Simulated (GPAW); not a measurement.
# How much light does one layer of GeI₂ absorb?

A sheet of GeI₂, a = 4.306 Å in the plane. Its cell was built from a single layer of PbI₂, with all Pb replaced by Ge. The run used PBE in GPAW, with local fields in the random-phase approximation (RPA), on a mesh of 18 × 18 × 1 k-points, with Lorentzian lines of 0.30 eV full width, widened afterwards by a Gaussian of 0.28 eV to dampen the ripples of the k-mesh. The curve is for a free sheet in a vacuum, with light falling on it at a right angle.

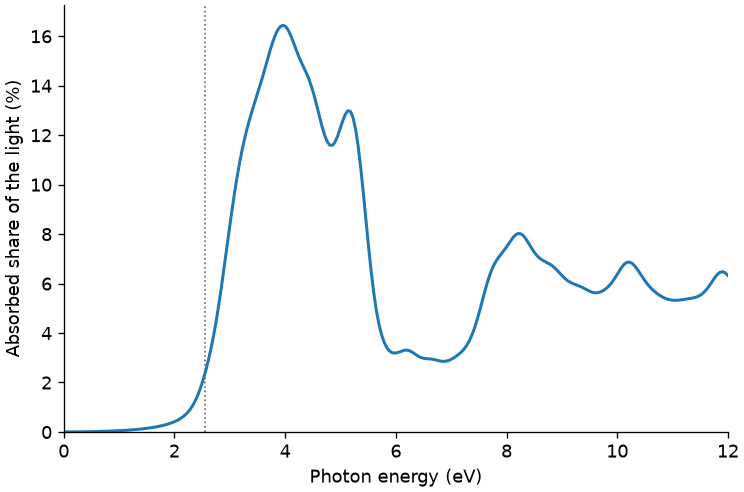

The dotted line marks the smallest vertical gap on the mesh, 2.55 eV. In the range drawn absorption is strongest at 4.0 eV, where the sheet takes up 16.4 % of the light.

Weak waves in the curves can still stem from the k-mesh. The attraction between electron and hole, which binds excitons especially strongly in sheets, is left out. The smallest gap of all, 2.10 eV on the mesh, is indirect; the weak absorption that sets in there needs phonons and is missing here. Two errors of the gap work against each other: PBE as a rule makes it too small, and leaving out spin–orbit coupling, which is sizeable for I, as a rule makes it too large. Whether the sheet is stable in this form isn't tested.

Unless a measurement is named, the values are calculated.

Measured cost of this study's runs, whether or not they are used above (GPAW, PBE, GeI2, 3 atoms, cutoff 450 eV), all on 1 thread of Arm Neoverse V2, shared host:

| run | k-mesh | local-field cutoff | wall time |
| --- | --- | --- | --- |
| SCF | 6×6×1 | – | 9.8 s |
| states at fixed density | 18×18×1 | – | 5.8 min |
| dielectric function | 18×18×1 | 80 eV | 2.6 min |

Each time is that of one step. Some steps read the files of earlier runs, which need not all be listed here.
